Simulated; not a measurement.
# AlP₂H (triplet): wB97M-V, HSE06, B2PLYP, RPA-PBE over vertical spin and charge gaps and displaced geometries, cc-pVDZ

How well do these functionals follow the top wave-function level for AlP₂H (triplet) over vertical spin and charge gaps and displaced geometries?

Program: an electronic-structure code, Gaussian basis. Level of theory: cc-pVDZ, all electrons in the functionals, frozen cores in the correlation of double hybrids and RPA. These are calculated values, not measurements.

Plan: wB97M-V, HSE06, B2PLYP, RPA-PBE, at charge 0, triplet; charge 0, singlet; charge 0, quintet; charge 1, doublet; charge 1, quartet; displaced geometry v1; displaced geometry v2 (not every functional at every point).

30 further runs of the same task are left out: 4 for a known fault of the program, 9 that didn't finish, 17 set aside as unsound or not needed.

### 1 What is computed

The geometry is a PBE0/def2-TZVP stationary point (not a proven minimum).

4 atoms, charge 0, spin multiplicity 3.

Atoms are counted from 1 here; the program's logs count them from 0.

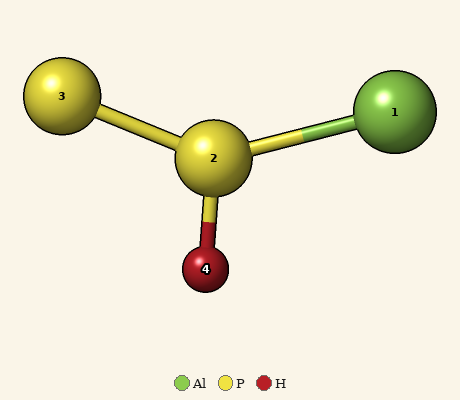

The geometry (aluminium green, phosphorus yellow, hydrogen red); atoms are numbered from 1 in the order of the file.

No dispersion term is added; wB97M-V holds VV10 nonlocal correlation. HSE06 is the plane-wave form.

The geometry shown and the zero of energy belong to the point charge 0, triplet. The yardstick, UCCSDT(Q), and other wave-function levels (R restricted, U unrestricted, valence and pair active spaces) come from earlier runs.

### 2 wB97M-V, charge 0, triplet

in.yaml reads:

```yaml
crystal:
  periodic: [false, false, false]
  atoms:
    - {symbol: Al, position_ang: [0.000000, -0.262630, 2.268004]}
    - {symbol: P, position_ang: [0.000000, 0.435657, -0.007922]}
    - {symbol: P, position_ang: [0.000000, -0.267170, -1.966206]}
    - {symbol: H, position_ang: [0.000000, 1.852797, -0.047687]}
basis:
  gaussian: {orbitals: cc-pVDZ}
magnetization: {spin_polarized: true, initial_magnetization: 2}
hamiltonian: {xc: {name: wB97M-V}}
output: {orbitals: {seedname: orbitals}}
```

Started as:

```console
$ dft run in.yaml --threads 1 --pin off --events-out ev --progress --plain --max-ram 2393MiB
```

Output, cut to the lines that bear on the results:

```text
Functional definition: wB97M-V
  name "wB97M-V"
  cite "Mardirossian & Head-Gordon, J. Chem. Phys. 144, 214110 (2016) doi:10.1063/1.4952647"
  cite "Becke, J. Chem. Phys. 107, 8554 (1997) doi:10.1063/1.475007"
  cite "Vydrov & Van Voorhis, J. Chem. Phys. 133, 244103 (2010) doi:10.1063/1.3521275"
  # Of w^i u^j: cxij and so on, Table III.
[...]
  gx(w, u) = 1 - cx + cx01*u + cx10*w
  gss(w, u) = css00 + css04*u^4 + css10*w + css20*w^2 + css43*w^4*u^3
  gos(w, u) = cos00 + cos10*w + (cos20 + cos21*u)*w^2 + (cos60 + cos61*u)*w^6
[...]
      + integral(e_c_pw_mod_opposite_spin*gos(b97_w_opposite, b97_u_opposite)) + vv10(b, c)
611 factors; integrals over basis functions are off by at most 1.2e-3 eV
188 factors; integrals over basis functions are off by at most 1.9e-5 eV
[...]
mean field -25187.13690508 eV, -925.6102088071 hartree, gradient 5.7e-5 eV, S^2 2.011715; 0 other end points of the search recorded, 0 dependent functions left out
reference -25187.13694222 eV, -925.6102101721 hartree; 23, 21 occupied and 36, 38 virtual orbitals, 611 factors
Total energy: -25187.13694222 eV, -925.6102101721 hartree
```

Run time: 16 s. Hardware: 1 thread of Arm Neoverse V2, shared host; peak memory 0.26 GiB.

From the report: ⟨S²⟩ of the determinant 2.012 (pure triplet: 2.00).

### 3 wB97M-V, charge 0, singlet

in.yaml: that of step 2 with these lines changed.

```diff
@@ -9,4 +9,4 @@
   gaussian: {orbitals: cc-pVDZ}
-magnetization: {spin_polarized: true, initial_magnetization: 2}
+magnetization: {spin_polarized: true, initial_magnetization: 0}
 hamiltonian: {xc: {name: wB97M-V}}
-output: {orbitals: {seedname: orbitals}}
+output: {forces: true, orbitals: {seedname: orbitals}}
```

Launched as before.

Output, cut to the lines that bear on the results:

```text
Functional definition: wB97M-V
  name "wB97M-V"
  cite "Mardirossian & Head-Gordon, J. Chem. Phys. 144, 214110 (2016) doi:10.1063/1.4952647"
  cite "Becke, J. Chem. Phys. 107, 8554 (1997) doi:10.1063/1.475007"
  cite "Vydrov & Van Voorhis, J. Chem. Phys. 133, 244103 (2010) doi:10.1063/1.3521275"
  # Of w^i u^j: cxij and so on, Table III.
[...]
  gx(w, u) = 1 - cx + cx01*u + cx10*w
  gss(w, u) = css00 + css04*u^4 + css10*w + css20*w^2 + css43*w^4*u^3
  gos(w, u) = cos00 + cos10*w + (cos20 + cos21*u)*w^2 + (cos60 + cos61*u)*w^6
[...]
      + integral(e_c_pw_mod_opposite_spin*gos(b97_w_opposite, b97_u_opposite)) + vv10(b, c)
611 factors; integrals over basis functions are off by at most 1.2e-3 eV
188 factors; integrals over basis functions are off by at most 1.9e-5 eV
[...]
mean field -25187.11400680 eV, -925.6093673107 hartree, gradient 2.6e-5 eV, S^2 0.435208; 6 other end points of the search recorded, 0 dependent functions left out
[...]
reference -25187.11404416 eV, -925.6093686837 hartree; 22, 22 occupied and 37, 37 virtual orbitals, 611 factors
Total energy: -25187.11404416 eV, -925.6093686837 hartree
Atom 0 at     0.000000    -0.262630     2.268004 Å, force    -0.000000    -0.225354     0.412536 eV/Å
Atom 1 at     0.000000     0.435657    -0.007922 Å, force    -0.000002    -0.136009    -1.519669 eV/Å
Atom 2 at     0.000000    -0.267170    -1.966206 Å, force     0.000000    -0.020498     0.834366 eV/Å
Atom 3 at     0.000000     1.852797    -0.047687 Å, force     0.000002     0.381861     0.272767 eV/Å
Dipole moment:    -0.000000     0.044391     0.696097 e Å
```

It took 42 s on 1 thread of Arm Neoverse V2, shared host; peak memory 0.27 GiB.

From the report: ⟨S²⟩ of the determinant 0.435 (pure singlet: 0.00).

From charge 0, triplet: +0.5 kcal/mol.

### 4 wB97M-V, charge 0, quintet

in.yaml: that of step 3 with these lines changed.

```diff
@@ -9,4 +9,4 @@
   gaussian: {orbitals: cc-pVDZ}
-magnetization: {spin_polarized: true, initial_magnetization: 0}
+magnetization: {spin_polarized: true, initial_magnetization: 4}
 hamiltonian: {xc: {name: wB97M-V}}
-output: {forces: true, orbitals: {seedname: orbitals}}
+output: {orbitals: {seedname: orbitals}}
```

The command is unchanged.

Output, cut to the lines that bear on the results:

```text
Functional definition: wB97M-V
  name "wB97M-V"
  cite "Mardirossian & Head-Gordon, J. Chem. Phys. 144, 214110 (2016) doi:10.1063/1.4952647"
  cite "Becke, J. Chem. Phys. 107, 8554 (1997) doi:10.1063/1.475007"
  cite "Vydrov & Van Voorhis, J. Chem. Phys. 133, 244103 (2010) doi:10.1063/1.3521275"
  # Of w^i u^j: cxij and so on, Table III.
[...]
  gx(w, u) = 1 - cx + cx01*u + cx10*w
  gss(w, u) = css00 + css04*u^4 + css10*w + css20*w^2 + css43*w^4*u^3
  gos(w, u) = cos00 + cos10*w + (cos20 + cos21*u)*w^2 + (cos60 + cos61*u)*w^6
[...]
      + integral(e_c_pw_mod_opposite_spin*gos(b97_w_opposite, b97_u_opposite)) + vv10(b, c)
611 factors; integrals over basis functions are off by at most 1.2e-3 eV
188 factors; integrals over basis functions are off by at most 1.9e-5 eV
[...]
mean field -25184.63991245 eV, -925.5184460207 hartree, gradient 4.3e-5 eV, S^2 6.017884; 2 other end points of the search recorded, 0 dependent functions left out
reference -25184.63994858 eV, -925.5184473481 hartree; 24, 20 occupied and 35, 39 virtual orbitals, 611 factors
Total energy: -25184.63994858 eV, -925.5184473481 hartree
```

Run time: 15 s. Hardware: 1 thread of Arm Neoverse V2, shared host; peak memory 0.26 GiB.

From the report: ⟨S²⟩ of the determinant 6.018 (pure quintet: 6.00).

From charge 0, triplet: +57.6 kcal/mol.

### 5 wB97M-V, charge 1, doublet

in.yaml: that of step 4 with these lines changed.

```diff
@@ -9,4 +9,5 @@
   gaussian: {orbitals: cc-pVDZ}
-magnetization: {spin_polarized: true, initial_magnetization: 4}
+total_charge: 1
+magnetization: {spin_polarized: true, initial_magnetization: 1}
 hamiltonian: {xc: {name: wB97M-V}}
-output: {orbitals: {seedname: orbitals}}
+output: {forces: true, orbitals: {seedname: orbitals}}
```

Same command.

Output, cut to the lines that bear on the results:

```text
Functional definition: wB97M-V
  name "wB97M-V"
  cite "Mardirossian & Head-Gordon, J. Chem. Phys. 144, 214110 (2016) doi:10.1063/1.4952647"
  cite "Becke, J. Chem. Phys. 107, 8554 (1997) doi:10.1063/1.475007"
  cite "Vydrov & Van Voorhis, J. Chem. Phys. 133, 244103 (2010) doi:10.1063/1.3521275"
  # Of w^i u^j: cxij and so on, Table III.
[...]
  gx(w, u) = 1 - cx + cx01*u + cx10*w
  gss(w, u) = css00 + css04*u^4 + css10*w + css20*w^2 + css43*w^4*u^3
  gos(w, u) = cos00 + cos10*w + (cos20 + cos21*u)*w^2 + (cos60 + cos61*u)*w^6
[...]
      + integral(e_c_pw_mod_opposite_spin*gos(b97_w_opposite, b97_u_opposite)) + vv10(b, c)
611 factors; integrals over basis functions are off by at most 1.2e-3 eV
188 factors; integrals over basis functions are off by at most 1.9e-5 eV
[...]
mean field -25180.25579555 eV, -925.3573326961 hartree, gradient 3.4e-5 eV, S^2 0.802417; 3 other end points of the search recorded, 0 dependent functions left out
[...]
reference -25180.25583391 eV, -925.3573341059 hartree; 22, 21 occupied and 37, 38 virtual orbitals, 611 factors
Total energy: -25180.25583391 eV, -925.3573341059 hartree
Atom 0 at     0.000000    -0.262630     2.268004 Å, force    -0.000000    -0.719525     2.207037 eV/Å
Atom 1 at     0.000000     0.435657    -0.007922 Å, force     0.000000    -0.035972    -3.382832 eV/Å
Atom 2 at     0.000000    -0.267170    -1.966206 Å, force    -0.000000     0.489677     1.288795 eV/Å
Atom 3 at     0.000000     1.852797    -0.047687 Å, force    -0.000000     0.265820    -0.112999 eV/Å
Dipole moment:    -0.000000    -0.001374     0.441487 e Å
```

Wall time 22 s (1 thread of Arm Neoverse V2, shared host); peak memory 0.26 GiB.

From the report: ⟨S²⟩ of the determinant 0.802 (pure doublet: 0.75).

From charge 0, triplet: +158.7 kcal/mol.

### 6 wB97M-V, charge 1, quartet

in.yaml: that of step 5 with these lines changed.

```diff
@@ -10,4 +10,4 @@
 total_charge: 1
-magnetization: {spin_polarized: true, initial_magnetization: 1}
+magnetization: {spin_polarized: true, initial_magnetization: 3}
 hamiltonian: {xc: {name: wB97M-V}}
-output: {forces: true, orbitals: {seedname: orbitals}}
+output: {orbitals: {seedname: orbitals}}
```

The command is unchanged.

Output, cut to the lines that bear on the results:

```text
Functional definition: wB97M-V
  name "wB97M-V"
  cite "Mardirossian & Head-Gordon, J. Chem. Phys. 144, 214110 (2016) doi:10.1063/1.4952647"
  cite "Becke, J. Chem. Phys. 107, 8554 (1997) doi:10.1063/1.475007"
  cite "Vydrov & Van Voorhis, J. Chem. Phys. 133, 244103 (2010) doi:10.1063/1.3521275"
  # Of w^i u^j: cxij and so on, Table III.
[...]
  gx(w, u) = 1 - cx + cx01*u + cx10*w
  gss(w, u) = css00 + css04*u^4 + css10*w + css20*w^2 + css43*w^4*u^3
  gos(w, u) = cos00 + cos10*w + (cos20 + cos21*u)*w^2 + (cos60 + cos61*u)*w^6
[...]
      + integral(e_c_pw_mod_opposite_spin*gos(b97_w_opposite, b97_u_opposite)) + vv10(b, c)
611 factors; integrals over basis functions are off by at most 1.2e-3 eV
188 factors; integrals over basis functions are off by at most 1.9e-5 eV
[...]
mean field -25178.56166774 eV, -925.2950746476 hartree, gradient 5.8e-6 eV, S^2 3.776924; 4 other end points of the search recorded, 0 dependent functions left out
reference -25178.56170631 eV, -925.2950760647 hartree; 23, 20 occupied and 36, 39 virtual orbitals, 611 factors
Total energy: -25178.56170631 eV, -925.2950760647 hartree
```

Wall time 25 s (1 thread of Arm Neoverse V2, shared host); peak memory 0.26 GiB.

From the report: ⟨S²⟩ of the determinant 3.777 (pure quartet: 3.75).

From charge 0, triplet: +197.7 kcal/mol.

### 7 wB97M-V, displaced geometry v1

in.yaml reads:

```yaml
crystal:
  periodic: [false, false, false]
  atoms:
    - {symbol: Al, position_ang: [-0.015323, -0.271717, 2.290630]}
    - {symbol: P, position_ang: [-0.016148, 0.410427, 0.003551]}
    - {symbol: P, position_ang: [0.031808, -0.233090, -1.997346]}
    - {symbol: H, position_ang: [-0.071030, 1.824060, -0.049025]}
basis:
  gaussian: {orbitals: cc-pVDZ}
magnetization: {spin_polarized: true, initial_magnetization: 2}
hamiltonian: {xc: {name: wB97M-V}}
output: {forces: true, orbitals: {seedname: orbitals}}
```

Launched as before.

Output, cut to the lines that bear on the results:

```text
Functional definition: wB97M-V
  name "wB97M-V"
  cite "Mardirossian & Head-Gordon, J. Chem. Phys. 144, 214110 (2016) doi:10.1063/1.4952647"
  cite "Becke, J. Chem. Phys. 107, 8554 (1997) doi:10.1063/1.475007"
  cite "Vydrov & Van Voorhis, J. Chem. Phys. 133, 244103 (2010) doi:10.1063/1.3521275"
  # Of w^i u^j: cxij and so on, Table III.
[...]
  gx(w, u) = 1 - cx + cx01*u + cx10*w
  gss(w, u) = css00 + css04*u^4 + css10*w + css20*w^2 + css43*w^4*u^3
  gos(w, u) = cos00 + cos10*w + (cos20 + cos21*u)*w^2 + (cos60 + cos61*u)*w^6
[...]
      + integral(e_c_pw_mod_opposite_spin*gos(b97_w_opposite, b97_u_opposite)) + vv10(b, c)
611 factors; integrals over basis functions are off by at most 1.3e-3 eV
189 factors; integrals over basis functions are off by at most 2.0e-5 eV
[...]
mean field -25187.14283208 eV, -925.6104266204 hartree, gradient 5.2e-5 eV, S^2 2.011913; 0 other end points of the search recorded, 0 dependent functions left out
[...]
reference -25187.14286938 eV, -925.6104279911 hartree; 23, 21 occupied and 36, 38 virtual orbitals, 611 factors
Total energy: -25187.14286938 eV, -925.6104279911 hartree
Atom 0 at    -0.015323    -0.271717     2.290630 Å, force     0.000872    -0.054481     0.111635 eV/Å
Atom 1 at    -0.016148     0.410427     0.003551 Å, force     0.002849    -0.082370     0.033838 eV/Å
Atom 2 at     0.031808    -0.233090    -1.997346 Å, force     0.006588    -0.115232    -0.182056 eV/Å
Atom 3 at    -0.071030     1.824060    -0.049025 Å, force    -0.010308     0.252083     0.036583 eV/Å
Dipole moment:    -0.006165     0.026404     0.452105 e Å
```

Wall time 17 s (1 thread of Arm Neoverse V2, shared host); peak memory 0.26 GiB.

From the report: ⟨S²⟩ of the determinant 2.012 (pure triplet: 2.00).

From charge 0, triplet: -0.1 kcal/mol.

### 8 wB97M-V, displaced geometry v2

in.yaml reads:

```yaml
crystal:
  periodic: [false, false, false]
  atoms:
    - {symbol: Al, position_ang: [0.087233, -0.256343, 2.262593]}
    - {symbol: P, position_ang: [-0.077641, 0.450318, -0.001739]}
    - {symbol: P, position_ang: [-0.001020, -0.284933, -1.968203]}
    - {symbol: H, position_ang: [0.082088, 1.779765, -0.031470]}
basis:
  gaussian: {orbitals: cc-pVDZ}
magnetization: {spin_polarized: true, initial_magnetization: 2}
hamiltonian: {xc: {name: wB97M-V}}
output: {orbitals: {seedname: orbitals}}
```

Same command.

Output, cut to the lines that bear on the results:

```text
Functional definition: wB97M-V
  name "wB97M-V"
  cite "Mardirossian & Head-Gordon, J. Chem. Phys. 144, 214110 (2016) doi:10.1063/1.4952647"
  cite "Becke, J. Chem. Phys. 107, 8554 (1997) doi:10.1063/1.475007"
  cite "Vydrov & Van Voorhis, J. Chem. Phys. 133, 244103 (2010) doi:10.1063/1.3521275"
  # Of w^i u^j: cxij and so on, Table III.
[...]
  gx(w, u) = 1 - cx + cx01*u + cx10*w
  gss(w, u) = css00 + css04*u^4 + css10*w + css20*w^2 + css43*w^4*u^3
  gos(w, u) = cos00 + cos10*w + (cos20 + cos21*u)*w^2 + (cos60 + cos61*u)*w^6
[...]
      + integral(e_c_pw_mod_opposite_spin*gos(b97_w_opposite, b97_u_opposite)) + vv10(b, c)
610 factors; integrals over basis functions are off by at most 1.0e-3 eV
188 factors; integrals over basis functions are off by at most 1.9e-5 eV
[...]
mean field -25187.05579502 eV, -925.6072280676 hartree, gradient 4.1e-5 eV, S^2 2.010944; 0 other end points of the search recorded, 0 dependent functions left out
reference -25187.05583203 eV, -925.6072294275 hartree; 23, 21 occupied and 36, 38 virtual orbitals, 610 factors
Total energy: -25187.05583203 eV, -925.6072294275 hartree
```

It took 15 s on 1 thread of Arm Neoverse V2, shared host; peak memory 0.26 GiB.

From the report: ⟨S²⟩ of the determinant 2.011 (pure triplet: 2.00).

From charge 0, triplet: +1.9 kcal/mol.

### 9 HSE06, charge 0, triplet

in.yaml reads:

```yaml
crystal:
  periodic: [false, false, false]
  atoms:
    - {symbol: Al, position_ang: [0.000000, -0.262630, 2.268004]}
    - {symbol: P, position_ang: [0.000000, 0.435657, -0.007922]}
    - {symbol: P, position_ang: [0.000000, -0.267170, -1.966206]}
    - {symbol: H, position_ang: [0.000000, 1.852797, -0.047687]}
basis:
  gaussian: {orbitals: cc-pVDZ}
magnetization: {spin_polarized: true, initial_magnetization: 2}
hamiltonian: {xc: {name: HSE06}}
```

Launched as before.

Output, cut to the lines that bear on the results:

```text
Functional definition: HSE06
  name "HSE06"
  cite "Heyd, Scuseria & Ernzerhof, J. Chem. Phys. 118, 8207 (2003) doi:10.1063/1.1564060"
  cite "Krukau, Vydrov, Izmaylov & Scuseria, J. Chem. Phys. 125, 224106 (2006) doi:10.1063/1.2404663"
  cite "Heyd & Scuseria, J. Chem. Phys. 120, 7274 (2004) doi:10.1063/1.1668634"
  cite "Ernzerhof & Perdew, J. Chem. Phys. 109, 3313 (1998) doi:10.1063/1.476928"
  cite "Perdew, Burke & Ernzerhof, Phys. Rev. Lett. 77, 3865 (1996) doi:10.1103/PhysRevLett.77.3865"
  parent pbe
[...]
  # The whole range is PBE's own exchange, as in plane waves. The composition of these papers is wPBEh.
[...]
611 factors; integrals over basis functions are off by at most 1.2e-3 eV
59 factors; integrals over basis functions are off by at most 1.2e-6 eV
[...]
mean field -25178.14653858 eV, -925.2798189321 hartree, gradient 5.2e-5 eV, S^2 2.015279; 2 other end points of the search recorded, 0 dependent functions left out
reference -25178.14657282 eV, -925.2798201904 hartree; 23, 21 occupied and 36, 38 virtual orbitals, 611 factors
Total energy: -25178.14657282 eV, -925.2798201904 hartree
```

Wall time 4.2 s (1 thread of Arm Neoverse V2, shared host).

From the report: ⟨S²⟩ of the determinant 2.015 (pure triplet: 2.00).

### 10 HSE06, charge 0, quintet

in.yaml: that of step 9 with these lines changed.

```diff
@@ -9,3 +9,3 @@
   gaussian: {orbitals: cc-pVDZ}
-magnetization: {spin_polarized: true, initial_magnetization: 2}
+magnetization: {spin_polarized: true, initial_magnetization: 4}
 hamiltonian: {xc: {name: HSE06}}
```

Same command.

Output, cut to the lines that bear on the results:

```text
Functional definition: HSE06
  name "HSE06"
  cite "Heyd, Scuseria & Ernzerhof, J. Chem. Phys. 118, 8207 (2003) doi:10.1063/1.1564060"
  cite "Krukau, Vydrov, Izmaylov & Scuseria, J. Chem. Phys. 125, 224106 (2006) doi:10.1063/1.2404663"
  cite "Heyd & Scuseria, J. Chem. Phys. 120, 7274 (2004) doi:10.1063/1.1668634"
  cite "Ernzerhof & Perdew, J. Chem. Phys. 109, 3313 (1998) doi:10.1063/1.476928"
  cite "Perdew, Burke & Ernzerhof, Phys. Rev. Lett. 77, 3865 (1996) doi:10.1103/PhysRevLett.77.3865"
  parent pbe
[...]
  # The whole range is PBE's own exchange, as in plane waves. The composition of these papers is wPBEh.
[...]
611 factors; integrals over basis functions are off by at most 1.2e-3 eV
59 factors; integrals over basis functions are off by at most 1.2e-6 eV
[...]
mean field -25176.11982633 eV, -925.2053386308 hartree, gradient 4.8e-5 eV, S^2 6.020567; 5 other end points of the search recorded, 0 dependent functions left out
reference -25176.11986302 eV, -925.2053399792 hartree; 24, 20 occupied and 35, 39 virtual orbitals, 611 factors
Total energy: -25176.11986302 eV, -925.2053399792 hartree
```

Wall time 6.5 s (1 thread of Arm Neoverse V2, shared host).

From the report: ⟨S²⟩ of the determinant 6.021 (pure quintet: 6.00).

From charge 0, triplet: +46.7 kcal/mol.

### 11 B2PLYP, charge 0, triplet

in.yaml: that of step 10 with these lines changed.

```diff
@@ -9,3 +9,4 @@
   gaussian: {orbitals: cc-pVDZ}
-magnetization: {spin_polarized: true, initial_magnetization: 4}
-hamiltonian: {xc: {name: HSE06}}
+magnetization: {spin_polarized: true, initial_magnetization: 2}
+hamiltonian: {xc: {name: B2PLYP}}
+correlation: {electrons: outside_noble_gas}
```

The command is unchanged.

Output, cut to the lines that bear on the results:

```text
Functional definition: B2PLYP
  name "B2PLYP"
  cite "Grimme, J. Chem. Phys. 124, 034108 (2006) doi:10.1063/1.2148954"
  cite "Becke, Phys. Rev. A 38, 3098 (1988) doi:10.1103/PhysRevA.38.3098"
  cite "Lee, Yang & Parr, Phys. Rev. B 37, 785 (1988) doi:10.1103/PhysRevB.37.785"
[...]
611 factors; integrals over basis functions are off by at most 1.2e-3 eV
[...]
mean field -25175.89547070 eV, -925.1970937134 hartree, gradient 4.4e-6 eV, S^2 2.022365; 2 other end points of the search recorded, 0 dependent functions left out
15 core orbitals not correlated: weight in the atoms' cores, before any rotation towards them, 1.000 or more for the frozen orbitals, at most 0.000 for the correlated occupied ones
reference -25175.89561704 eV, -925.1970990914 hartree; 8, 6 occupied and 36, 38 virtual orbitals, 611 factors
second order -8.63313561 eV of doubles, -0.00000000 eV of singles
Total energy: -25178.22656366 eV, -925.2827597995 hartree
```

Wall time 4.7 s (1 thread of Arm Neoverse V2, shared host).

From the report: ⟨S²⟩ of the determinant 2.022 (pure triplet: 2.00).

### 12 B2PLYP, charge 0, singlet

in.yaml: that of step 11 with these lines changed.

```diff
@@ -9,3 +9,3 @@
   gaussian: {orbitals: cc-pVDZ}
-magnetization: {spin_polarized: true, initial_magnetization: 2}
+magnetization: {spin_polarized: true, initial_magnetization: 0}
 hamiltonian: {xc: {name: B2PLYP}}
```

Same command.

Output, cut to the lines that bear on the results:

```text
Functional definition: B2PLYP
  name "B2PLYP"
  cite "Grimme, J. Chem. Phys. 124, 034108 (2006) doi:10.1063/1.2148954"
  cite "Becke, Phys. Rev. A 38, 3098 (1988) doi:10.1103/PhysRevA.38.3098"
  cite "Lee, Yang & Parr, Phys. Rev. B 37, 785 (1988) doi:10.1103/PhysRevB.37.785"
[...]
611 factors; integrals over basis functions are off by at most 1.2e-3 eV
[...]
mean field -25175.76870753 eV, -925.1924352529 hartree, gradient 2.2e-6 eV, S^2 0.801995; 9 other end points of the search recorded, 0 dependent functions left out
15 core orbitals not correlated: weight in the atoms' cores, before any rotation towards them, 1.000 or more for the frozen orbitals, at most 0.000 for the correlated occupied ones
reference -25175.76885127 eV, -925.1924405352 hartree; 7, 7 occupied and 37, 37 virtual orbitals, 611 factors
second order -8.85220899 eV of doubles, -0.00000000 eV of singles
Total energy: -25178.15894770 eV, -925.2802749588 hartree
```

It took 13 s on 1 thread of Arm Neoverse V2, shared host.

From the report: ⟨S²⟩ of the determinant 0.802 (pure singlet: 0.00). The determinant is far from a pure spin state, so its energy mixes those of several spin states (harmless only where they are near-degenerate, as at dissociation).

From charge 0, triplet: +1.6 kcal/mol.

(Part 1 of 2 ends here.)
